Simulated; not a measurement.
# Density of states of AlN

AlN in the hexagonal space group P6₃mc, with a = 3.113 Å and c = 4.981 Å. Computed with LDA (a plane-wave cutoff of 420 eV and 12 × 12 × 6 k-points); the density of states was taken on 18 × 18 × 10 k-points. Zero is the top of the valence band.

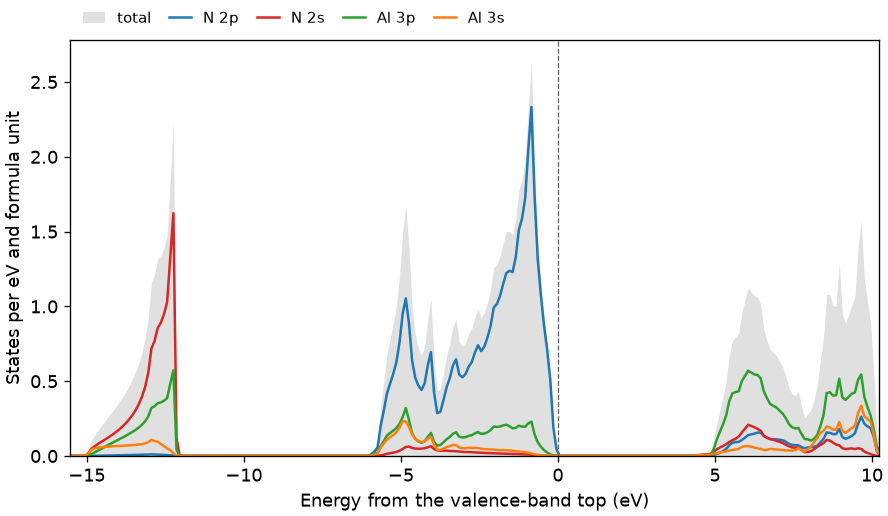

At the top of the valence band, within 1 eV of its edge, the states are almost purely N 2p (91 %). The gap is 4.2 eV wide. The tallest filled peak in the plot stands near −0.8 eV and is mainly N 2p (89 %). The filled states in the plot form two groups, 6.2 eV from each other: 6 electrons per formula unit between −5.9 and 0.0 eV (N 2p leads) and 2 electrons per formula unit between −14.9 and −12.1 eV (N 2s leads).

LDA as a rule gives too small a gap.

Cost of the run (SCF, bands and DOS, LDA, AlN, 4 atoms, k-mesh 12×12×6, cutoff 420 eV, dense mesh 18×18×10): 8.7 s of wall time on 2 threads of Arm Neoverse V2, shared host.
